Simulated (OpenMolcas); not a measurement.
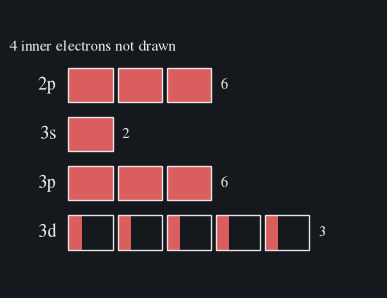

*The outer shells of the leading configuration of the lowest level: a box for each of the 2l + 1 orbitals, shaded by the share of the shell that is filled, with the electron count at the right.*

# Cr³⁺: multiconfigurational calculation

Cr³⁺, among 2 point charges of −2 e at 2.08 Å, linear (D∞h), whose field is part of the energies. Computed at this level: state-averaged SS-CASPT2, IPEA shift 0.25, imaginary shift 0.1 hartree, closed shells 3s 3p correlated, active space 3 electrons in the shell 3d, basis ANO-RCC-VDZP, DKH2 scalar Hamiltonian, spin-orbit coupling by RASSI with atomic mean-field integrals (OpenMolcas).

### Input file
```
&GATEWAY
Coord
1

Cr 0.0 0.0 0.0
Basis=ANO-RCC-VDZP
Group=XYZ
NoMove
AngMom=0.0 0.0 0.0
AMFI
XField
1 Angstrom 0
0.000000 0.000000 2.080000 -2.000000
&SEWARD
&RASSCF
FileOrb=start.orb
Symmetry=1
Spin=4
nActEl=3 0 0
Inactive=3 6
Ras2=5 0
CIRoot=10 10 1
SDav=10
CIMx=300
Iter=120 100
PrWF=0.3
OrbListing=Nothing
MaxOrb=0
>>> COPY $Project.JobIph JOB001
&RASSCF
FileOrb=start.orb
Symmetry=1
Spin=2
nActEl=3 0 0
Inactive=3 6
Ras2=5 0
CIRoot=40 40 1
SDav=40
CIMx=300
Iter=120 100
PrWF=0.3
OrbListing=Nothing
MaxOrb=0
>>> COPY $Project.JobIph JOB002
&RASSI
NrOfJobIphs=2 10 40
1 2 3 4 5 6 7 8 9 10
1 2 3 4 5 6 7 8 9 10 11 12 13 14 15 16 17 18 19 20 21 22 23 24 25 26 27
28 29 30 31 32 33 34 35 36 37 38 39 40
IphNames
JOB001
JOB002
EJob
SpinOrbit
DIPRint=1.0
SOCoupling=1000.0
Subsets=2
Property=9
'ANGMOM' 1 'ANGMOM' 2 'ANGMOM' 3 'MLTPL  1' 1 'MLTPL  1' 2 'MLTPL  1' 3
'AMFI' 1 'AMFI' 2 'AMFI' 3
SOProperty=3
'ANGMOM' 1 'ANGMOM' 2 'ANGMOM' 3
>>> COPY JOB001 $Project.JobIph
&CASPT2
Multistate=10 1 2 3 4 5 6 7 8 9 10
NoMult
Frozen=2 3
IPEA=0.25
Imaginary=0.1
MaxIter=60
WThr=0.0 0.3 0.05
PrWF=0.5
NoMix
>>> COPY JOB002 $Project.JobIph
&CASPT2
Multistate=40 1 2 3 4 5 6 7 8 9 10 11 12 13 14 15 16 17 18 19 20 21 22
23 24 25 26 27 28 29 30 31 32 33 34 35 36 37 38 39 40
NoMult
Frozen=2 3
IPEA=0.25
Imaginary=0.1
MaxIter=60
WThr=0.0 0.3 0.05
PrWF=0.5
NoMix
```

The file start.orb holds starting orbitals from an earlier step. A driver script formed the levels outside the program, from RASSI's spin-orbit matrix and the CASPT2 energies (for multi-state variants, the effective Hamiltonian), averaged over the components of each term or state. The log and the time are those of the CASPT2 step.

Launched with:
```bash
OMP_NUM_THREADS=1 MOLCAS_MEM=1689 MOLCAS_PROJECT=a pymolcas a.inp > a.log  # once for each step of the input, in one work folder
```

### Log (extracts)
```
--- CASPT2 ---
Orbital specifications:
      -----------------------

      Symmetry species                           1   2
                                                ag  au
      Frozen orbitals                            2   3
      Inactive orbitals                          1   3
      Active orbitals                            5   0
      Secondary orbitals                         7  13
      Deleted orbitals                           0   0
      Number of basis functions                 15  19
Type of calculation                        SS-CASPT2
      Fock operator                              state-specific
      IPEA shift                                 0.25
      Real shift                                 0.00
      Imaginary shift                            0.10
      The input orbitals will be transformed to quasi-canonical
Reference energy:       -1050.8360722082
      E2 (Non-variational):      -0.2585595623
      Shift correction:          -0.0000879236
      E2 (Variational):          -0.2586474859
      Total energy:           -1051.0947196941
      Residual norm:              0.0000005109
      Reference weight:           0.95809
      Contributions to the CASPT2 correlation energy
      Active & Virtual Only:         -0.0173305255
      One Inactive Excited:          -0.1119597234
      Two Inactive Excited:          -0.1292693134
Reference energy:       -1050.8360722082
      E2 (Non-variational):      -0.2585595593
      Shift correction:          -0.0000879236
      E2 (Variational):          -0.2586474829
      Total energy:           -1051.0947196911
      Residual norm:              0.0000005109
      Reference weight:           0.95809
      Contributions to the CASPT2 correlation energy
      Active & Virtual Only:         -0.0173305230
      One Inactive Excited:          -0.1119597229
      Two Inactive Excited:          -0.1292693134
::    CASPT2 Root  1     Total energy:  -1051.09471969
::    CASPT2 Root  2     Total energy:  -1051.09471969
::    CASPT2 Root  3     Total energy:  -1051.09060108
::    CASPT2 Root  4     Total energy:  -1051.07726097
::    CASPT2 Root  5     Total energy:  -1051.07726096
::    CASPT2 Root  6     Total energy:  -1051.06433027
::    CASPT2 Root  7     Total energy:  -1051.06433024
::    CASPT2 Root  8     Total energy:  -1051.01955076
::    CASPT2 Root  9     Total energy:  -1051.01955077
::    CASPT2 Root 10     Total energy:  -1050.96585555
--- CASPT2 ---
Orbital specifications:
      -----------------------

      Symmetry species                           1   2
                                                ag  au
      Frozen orbitals                            2   3
      Inactive orbitals                          1   3
      Active orbitals                            5   0
      Secondary orbitals                         7  13
      Deleted orbitals                           0   0
      Number of basis functions                 15  19
Type of calculation                        SS-CASPT2
      Fock operator                              state-specific
      IPEA shift                                 0.25
      Real shift                                 0.00
      Imaginary shift                            0.10
      The input orbitals will be transformed to quasi-canonical
Reference energy:       -1050.7553654205
      E2 (Non-variational):      -0.2680808654
      Shift correction:          -0.0001860713
      E2 (Variational):          -0.2682669367
      Total energy:           -1051.0236323572
      Residual norm:              0.0000004524
      Reference weight:           0.95264
      Contributions to the CASPT2 correlation energy
      Active & Virtual Only:         -0.0211255865
      One Inactive Excited:          -0.1172805443
      Two Inactive Excited:          -0.1296747346
Reference energy:       -1050.7553654205
      E2 (Non-variational):      -0.2682437850
      Shift correction:          -0.0001876027
      E2 (Variational):          -0.2684313877
      Total energy:           -1051.0237968082
      Residual norm:              0.0000004562
      Reference weight:           0.95256
      Contributions to the CASPT2 correlation energy
      Active & Virtual Only:         -0.0211310315
      One Inactive Excited:          -0.1173090944
      Two Inactive Excited:          -0.1298036591
::    CASPT2 Root  1     Total energy:  -1051.02363236
::    CASPT2 Root  2     Total energy:  -1051.02379681
::    CASPT2 Root  3     Total energy:  -1051.01756046
::    CASPT2 Root  4     Total energy:  -1051.01755919
::    CASPT2 Root  5     Total energy:  -1051.02254254
::    CASPT2 Root  6     Total energy:  -1051.02254137
::    CASPT2 Root  7     Total energy:  -1051.01645883
::    CASPT2 Root  8     Total energy:  -1051.01640273
::    CASPT2 Root  9     Total energy:  -1051.01620073
::    CASPT2 Root 10     Total energy:  -1051.01620073
::    CASPT2 Root 11     Total energy:  -1051.00923556
::    CASPT2 Root 12     Total energy:  -1051.00515423
::    CASPT2 Root 13     Total energy:  -1051.00515423
::    CASPT2 Root 14     Total energy:  -1051.00405770
::    CASPT2 Root 15     Total energy:  -1050.98904977
::    CASPT2 Root 16     Total energy:  -1050.98907374
::    CASPT2 Root 17     Total energy:  -1050.99458870
::    CASPT2 Root 18     Total energy:  -1050.98612033
::    CASPT2 Root 19     Total energy:  -1050.98613669
::    CASPT2 Root 20     Total energy:  -1050.97085684
::    CASPT2 Root 21     Total energy:  -1050.97084713
::    CASPT2 Root 22     Total energy:  -1050.96678473
::    CASPT2 Root 23     Total energy:  -1050.96531018
::    CASPT2 Root 24     Total energy:  -1050.96531018
::    CASPT2 Root 25     Total energy:  -1050.96507734
::    CASPT2 Root 26     Total energy:  -1050.96507734
::    CASPT2 Root 27     Total energy:  -1050.95600234
::    CASPT2 Root 28     Total energy:  -1050.95601547
::    CASPT2 Root 29     Total energy:  -1050.92175918
::    CASPT2 Root 30     Total energy:  -1050.92184999
```

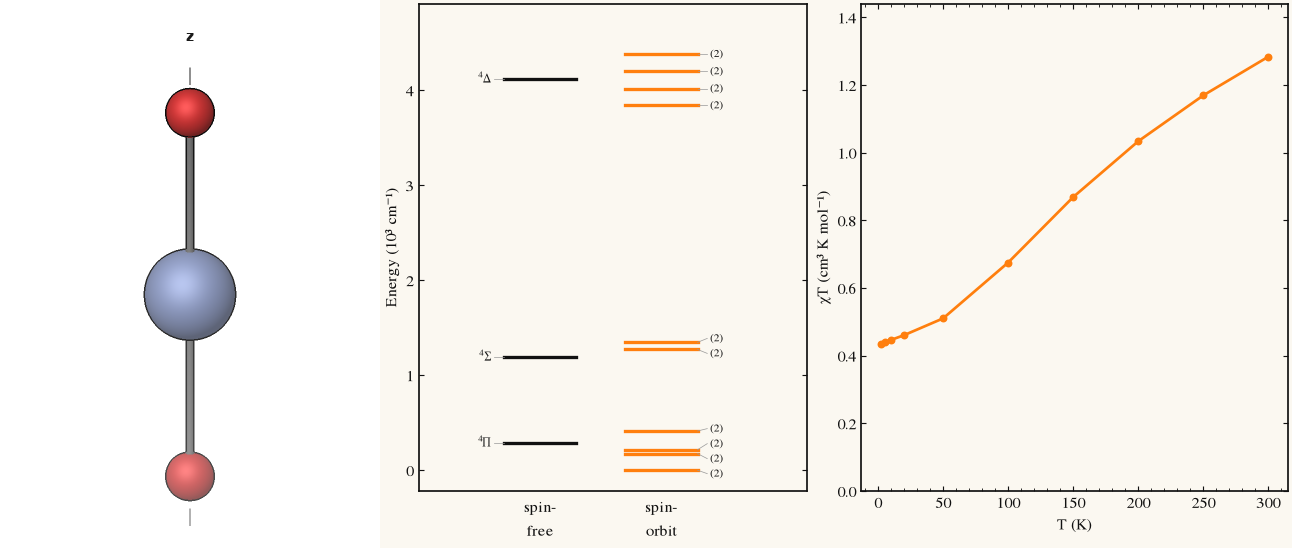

*Cr³⁺ (3d³) among 2 point charges of −2 e at 2.08 Å, arranged as: linear (D∞h), with its levels and susceptibility. Labels give the representation in O, Td, D4 or D3 as the site allows (double group for half-integer spin) where it could be assigned and, in brackets, the degeneracy; spin-free states, where drawn, share the zero of the spin-orbit levels. Powder susceptibility by Van Vleck's formula.*

The ground level is a Kramers doublet, 100 % from states of spin multiplicity 4. Its principal g values are 1.95, 1.95 and 2.50. The next level lies at 175 cm⁻¹. The lowest spin-free state is ⁴Π; of the same spin there follow at 904 cm⁻¹ (⁴Σ) and 3,830 cm⁻¹ (⁴Δ) above it. χT is 0.435 cm³ K mol⁻¹ at 2 K and 1.28 at 300 K, an effective moment of 3.21 μB.

### Results in brief

- outcome: converged
- energy of the lowest spin-free term: −1051.09472 hartree
- energy of the lowest spin-orbit level: −1051.09604 hartree
- CASPT2 correlation energy: −0.2586 hartree
- largest spread among components of a term: 36.1 cm⁻¹
- lowest reference weight: 0.949
- hardware: 1 thread of Intel Xeon (Granite Rapids), 176 GiB of memory available, shared host
- wall time: 2 s

### Remarks

To bear in mind: point charges lack covalency, field too small at true ligand charges.
